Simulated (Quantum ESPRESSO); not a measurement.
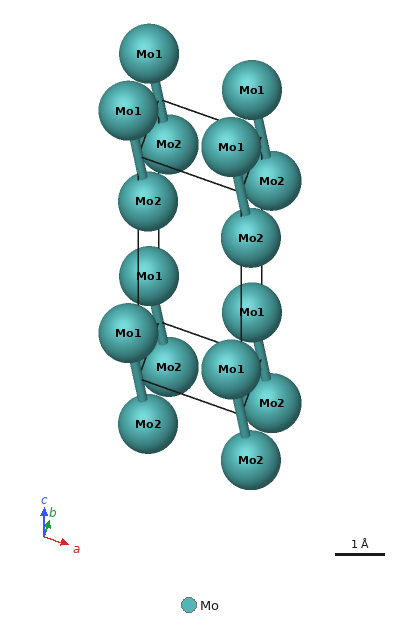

Figure 1. The structure (ball-and-stick view of the cell of the calculation, seen at an oblique angle; atoms are numbered from 1 in the order of the input). An atom can appear more than once, as a periodic image.

**Mo: single-point calculation**

- system: Mo (P-1, 2 atoms in the cell)
- method: Kohn-Sham DFT of a periodic cell, PBE, SSSP 1.3 efficiency PBE, no spin polarisation (Quantum ESPRESSO 7.5)

The structure derives from a Materials Project entry.

**The input**
```
&CONTROL
  calculation = 'scf'
  prefix = 'pwscf'
  outdir = './tmp'
  pseudo_dir = './pseudo'
  tprnfor = .true.
  tstress = .true.
  disk_io = 'nowf'
/
&SYSTEM
  ibrav = 0
  nat = 2
  ntyp = 1
  ecutwfc = 60
  nbnd = 21
  occupations = 'smearing'
  smearing = 'fd'
  degauss = 0.00367493
/
&ELECTRONS
  conv_thr = 4d-10
  electron_maxstep = 120
  mixing_beta = 0.5
/
ATOMIC_SPECIES
Mo    95.9500 Mo_ONCV_PBE-1.0.oncvpsp.upf
CELL_PARAMETERS angstrom
   2.7355104000    0.0000000000    0.0000000000
  -1.3677552000    2.3690215000    0.0000000000
   0.0000000000    0.0000000000    5.1103614000
ATOMIC_POSITIONS crystal
Mo     0.9254484000    0.8961223100    0.2185161500
Mo     0.0745516000    0.1038776900    0.7814838500
K_POINTS automatic
11 11 5 0 0 0
```

Hardware: 1 thread of Intel Xeon (Granite Rapids), 16 GiB of memory available, shared host.

Launched with:
```bash
OMP_NUM_THREADS=1 pw.x -in pw.in > pw.out
```

**Log**
```
This program is part of the open-source Quantum ESPRESSO suite
     for quantum simulation of materials; please cite
         "P. Giannozzi et al., J. Phys.:Condens. Matter 21 395502 (2009);
         "P. Giannozzi et al., J. Phys.:Condens. Matter 29 465901 (2017);
         "P. Giannozzi et al., J. Chem. Phys. 152 154105 (2020);
          URL
     in publications or presentations arising from this work. More details at

     Message from routine setup:
     using ibrav=0 with symmetry is DISCOURAGED, use correct ibrav instead

     G-vector sticks info
     --------------------
     sticks:   dense  smooth     PW     G-vecs:    dense   smooth      PW
     Sum         439     439    139                13997    13997    2337

     Using Slab Decomposition

     bravais-lattice index     =            0
     lattice parameter (alat)  =       5.1694  a.u.
     unit-cell volume          =     223.4887 (a.u.)^3
     number of atoms/cell      =            2
     number of atomic types    =            1
     number of electrons       =        28.00
     number of Kohn-Sham states=           21
     kinetic-energy cutoff     =      60.0000  Ry
     charge density cutoff     =     240.0000  Ry
     scf convergence threshold =      4.0E-10
     mixing beta               =       0.5000
     number of iterations used =            8  plain     mixing
     Exchange-correlation= PBE
                           (   1   4   3   4   0   0   0)

     celldm(1)=   5.169365  celldm(2)=   0.000000  celldm(3)=   0.000000
     celldm(4)=   0.000000  celldm(5)=   0.000000  celldm(6)=   0.000000

     crystal axes: (cart. coord. in units of alat)
               a(1) = (   1.000000   0.000000   0.000000 )
               a(2) = (  -0.500000   0.866025   0.000000 )
               a(3) = (   0.000000   0.000000   1.868156 )

     reciprocal axes: (cart. coord. in units 2 pi/alat)
               b(1) = (  1.000000  0.577350 -0.000000 )
               b(2) = (  0.000000  1.154701  0.000000 )
               b(3) = (  0.000000 -0.000000  0.535287 )

     PseudoPot. # 1 for Mo read from file:
     Mo_ONCV_PBE-1.0.oncvpsp.upf
     Pseudo is Norm-conserving, Zval = 14.0
     Generated using ONCVPSP code by D. R. Hamann
     Using radial grid of 1526 points,  6 beta functions with:
                l(1) =   0
                l(2) =   0
                l(3) =   1
                l(4) =   1
                l(5) =   2
                l(6) =   2

     atomic species   valence    mass     pseudopotential
     Mo               14.00    95.95000     Mo( 1.00)

      2 Sym. Ops., with inversion, found

   Cartesian axes

     site n.     atom                  positions (alat units)
         1        Mo     tau(   1) = (   0.4773872   0.7760647   0.4082224  )
         2        Mo     tau(   2) = (   0.0226128   0.0899607   1.4599341  )

     number of k points=   303  Fermi-Dirac smearing, width (Ry)=  0.0037

     Number of k-points >= 100: set verbosity='high' to print them.

     Dense  grid:    13997 G-vectors     FFT dimensions: (  25,  25,  48)

     Initial potential from superposition of free atoms

     starting charge      27.9980, renormalised to      28.0000
     Starting wfcs are   20 randomized atomic wfcs +    1 random wfcs

     Self-consistent Calculation

     iteration #  1     ecut=    60.00 Ry     beta= 0.50
     Davidson diagonalization with overlap
     ethr =  1.00E-02,  avg # of iterations =  3.2

     Threshold (ethr) on eigenvalues was too large:
     Diagonalizing with lowered threshold

     Davidson diagonalization with overlap
     ethr =  4.42E-04,  avg # of iterations =  1.2

     total energy              =    -274.11059007 Ry
     estimated scf accuracy    <       0.13057461 Ry

     iteration #  2     ecut=    60.00 Ry     beta= 0.50
     Davidson diagonalization with overlap
     ethr =  4.66E-04,  avg # of iterations =  2.5

     total energy              =    -274.13814441 Ry
     estimated scf accuracy    <       0.08842399 Ry

     iteration #  3     ecut=    60.00 Ry     beta= 0.50
     Davidson diagonalization with overlap
     ethr =  3.16E-04,  avg # of iterations =  2.0

     total energy              =    -274.15433669 Ry
     estimated scf accuracy    <       0.00228635 Ry

     iteration #  4     ecut=    60.00 Ry     beta= 0.50
     Davidson diagonalization with overlap
     ethr =  8.17E-06,  avg # of iterations =  3.2

     total energy              =    -274.15441397 Ry
     estimated scf accuracy    <       0.00022490 Ry

     iteration #  5     ecut=    60.00 Ry     beta= 0.50
     Davidson diagonalization with overlap
     ethr =  8.03E-07,  avg # of iterations =  2.4

     total energy              =    -274.15443416 Ry
     estimated scf accuracy    <       0.00001159 Ry

     iteration #  6     ecut=    60.00 Ry     beta= 0.50
     Davidson diagonalization with overlap
     ethr =  4.14E-08,  avg # of iterations =  2.0

     total energy              =    -274.15443655 Ry
     estimated scf accuracy    <       0.00000084 Ry

     iteration #  7     ecut=    60.00 Ry     beta= 0.50
     Davidson diagonalization with overlap
     ethr =  3.01E-09,  avg # of iterations =  2.0

     total energy              =    -274.15443673 Ry
     estimated scf accuracy    <       0.00000002 Ry

     iteration #  8     ecut=    60.00 Ry     beta= 0.50
     Davidson diagonalization with overlap
     ethr =  6.40E-11,  avg # of iterations =  2.1

     total energy              =    -274.15443673 Ry
     estimated scf accuracy    <          1.3E-09 Ry

     iteration #  9     ecut=    60.00 Ry     beta= 0.50
     Davidson diagonalization with overlap
     ethr =  4.49E-12,  avg # of iterations =  2.0

     total energy              =    -274.15443673 Ry
     estimated scf accuracy    <          5.8E-10 Ry

     iteration # 10     ecut=    60.00 Ry     beta= 0.50
     Davidson diagonalization with overlap
     ethr =  2.06E-12,  avg # of iterations =  2.0

     End of self-consistent calculation

     Number of k-points >= 100: set verbosity='high' to print the bands.

     the Fermi energy is    19.7057 ev

!    total energy              =    -274.15443673 Ry
     estimated scf accuracy    <          1.9E-11 Ry
     smearing contrib. (-TS)   =      -0.00160934 Ry
     internal energy E=F+TS    =    -274.15282739 Ry

     The total energy is F=E-TS. E is the sum of the following terms:
     one-electron contribution =     -58.27373474 Ry
     hartree contribution      =      44.45206644 Ry
     xc contribution           =     -31.40567190 Ry
     ewald contribution        =    -228.92548720 Ry

     convergence has been achieved in  10 iterations

     Forces acting on atoms (cartesian axes, Ry/au):

     atom    1 type  1   force =    -0.01292320   -0.05148886    0.10638402
     atom    2 type  1   force =     0.01292320    0.05148886   -0.10638402

     Total force =     0.168141     Total SCF correction =     0.000045

     Computing stress (Cartesian axis) and pressure

          total   stress  (Ry/bohr**3)                   (kbar)     P=      106.55
   0.00082818   0.00012200  -0.00017464          121.83       17.95      -25.69
   0.00012200   0.00092844  -0.00072135           17.95      136.58     -106.11
  -0.00017464  -0.00072135   0.00041628          -25.69     -106.11       61.24

=------------------------------------------------------------------------------=
   JOB DONE.
=------------------------------------------------------------------------------=
```

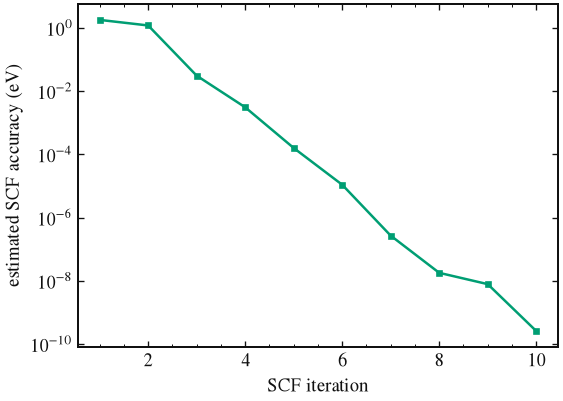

Figure 2. Convergence of the self-consistent field: estimated SCF accuracy against the iteration. The field takes 10 iterations in all.

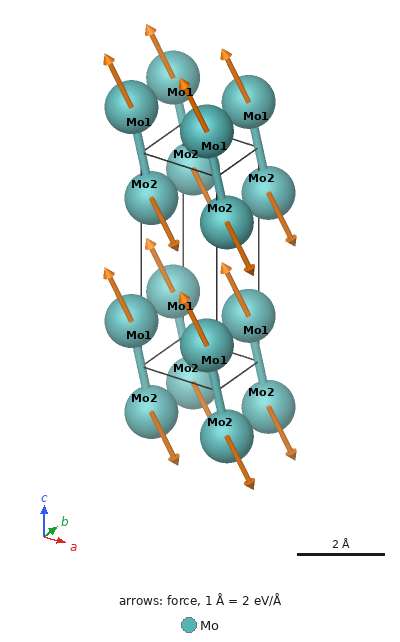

Figure 3. Forces on the atoms as orange arrows (ball-and-stick view of the cell of the calculation, seen slightly off an axis; atoms are numbered from 1 in the order of the input). The largest act on Mo1, Mo2 (3.06 eV/Å). The geometry is not a stationary point of this energy.

**Key numbers**

- outcome: converged
- space group (tolerance 0.01 Å): P-1 (2)
- electrons treated: 28
- free energy: −3730.0611 eV
- Fermi energy: 19.706 eV
- gap on the k-point mesh: none (metallic)
- pressure: 10.65 GPa
- largest force (length of the vector): 3.057 eV/Å
- wall time: 66 s
- peak memory: 0.21 GiB
